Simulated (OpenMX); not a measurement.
## A series of single points on Re

System: Re (P6₃/mmc, 2 atoms in the cell).
Method: Kohn-Sham DFT of a periodic cell, PBE, OpenMX 2013 PBE set, no spin polarisation (OpenMX 3.8.5).

The 7 runs differ only in the geometry, by an even scaling of the cell at fixed fractional positions. The structure derives from an entry of the Crystallography Open Database.

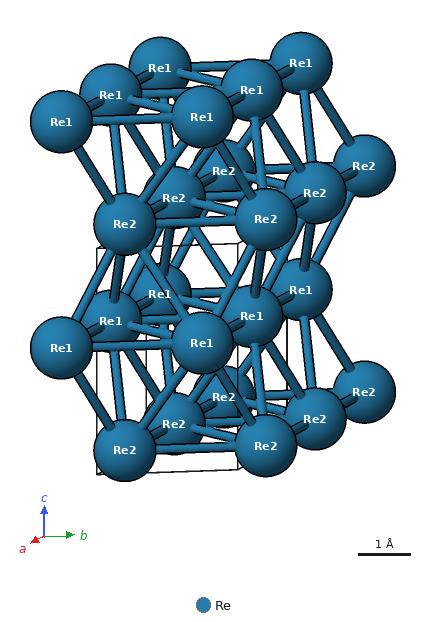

Figure 1. The structure of run 4 (ball-and-stick view of the cell of the calculation, repeated 3 × 2 × 2, seen slightly off an axis; atoms are numbered from 1 in the order of the input).

**Input of run 4**
```
System.CurrrentDirectory             ./
System.Name                          Re
DATA.PATH                            ./DFT_DATA13
level.of.stdout                      1
level.of.fileout                     1
Species.Number                       1
<Definition.of.Atomic.Species
  Re  Re7.0-s3p2d2f1         Re_PBE13
Definition.of.Atomic.Species>

Atoms.Number                         2
Atoms.SpeciesAndCoordinates.Unit     FRAC
<Atoms.SpeciesAndCoordinates
    1  Re    0.6666666667    0.3333333333    0.7500000000   7.500  7.500
    2  Re    0.3333333333    0.6666666667    0.2500000000   7.500  7.500
Atoms.SpeciesAndCoordinates>

Atoms.UnitVectors.Unit               Ang
<Atoms.UnitVectors
     2.7608000000    0.0000000000    0.0000000000
    -1.3804000000    2.3909229348    0.0000000000
     0.0000000000    0.0000000000    4.4582000000
Atoms.UnitVectors>

scf.XcType                           GGA-PBE
scf.SpinPolarization                 off
scf.ElectronicTemperature            580.226
scf.energycutoff                     400.0
scf.maxIter                          100
scf.EigenvalueSolver                 band
scf.Kgrid                            11 11 7
scf.Mixing.Type                      rmm-diisk
scf.Init.Mixing.Weight               0.05
scf.Min.Mixing.Weight                0.001
scf.Max.Mixing.Weight                0.3
scf.Mixing.History                   25
scf.Mixing.StartPulay                8
scf.criterion                        1.0e-8
scf.stress.tensor                    on
MD.Type                              nomd
```

Command:
```bash
openmx Re.dat -nt 1 > Re.std
```

Run 5 has the same physical settings and fractional positions; its lattice vectors (Å) are:
```
   2.779084    0.000000    0.000000
  -1.389542    2.406757    0.000000
   0.000000    0.000000    4.487725
```

**Results, with one run withheld**

```tsv
run	volume per atom (Å³)	free energy per atom, from the lowest run given (meV)
1	13.831	104.52
2	14.125	52.20
3	14.420	18.09
4	14.714	0.00
5	15.008	?
6	15.303	6.13
7	15.597	27.60
```

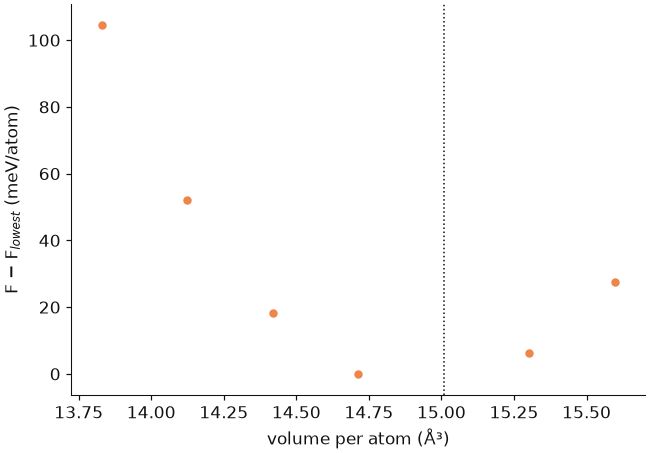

Figure 2. Free energy per atom of the runs given; the dotted line marks run 5.

Estimate the energy of run 5 from the others.

A cubic polynomial in V^(−2/3) (the Birch–Murnaghan form), fitted to the 6 runs given, misses them by at most 0.10 meV per atom. With x = V^(−2/3) − 0.16707 Å⁻², it reads F = 2.9212 + 6259.1 x + 1.4415e+06 x² + 1.5214e+06 x³ (meV per atom). At run 5 it gives −3.48 meV per atom, and the run itself gives −3.56. The fit has its minimum at 14.935 Å³ per atom, where V d²F/dV² gives 371 GPa. Cell shape and fractional positions are held, so this is the stiffness under even scaling; the relaxed bulk modulus wasn't computed.

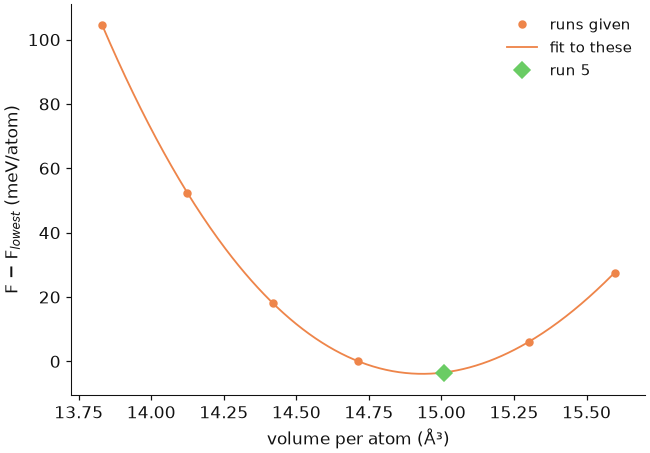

Figure 3. The fit and the withheld run.

**Some lines of the output (run 5)**
```
[...]
  Cell_Volume =    202.561428419641 (Bohr^3)
        Total energy (Hartree) at MD = 1
   kloop=0
   kloop=1
   kloop=423
```

Notes: Spin–orbit coupling is left out, which matters for Re. With a small basis of atomic orbitals these values can differ much from converged plane-wave results.

Run times: 7 timed runs behind this (PBE single point; inputs of 2 atoms) took 2.2 to 3.3 min of wall time each (median 2.8 min), on one thread of Arm Neoverse V2. The hosts were shared, so the times are rough.
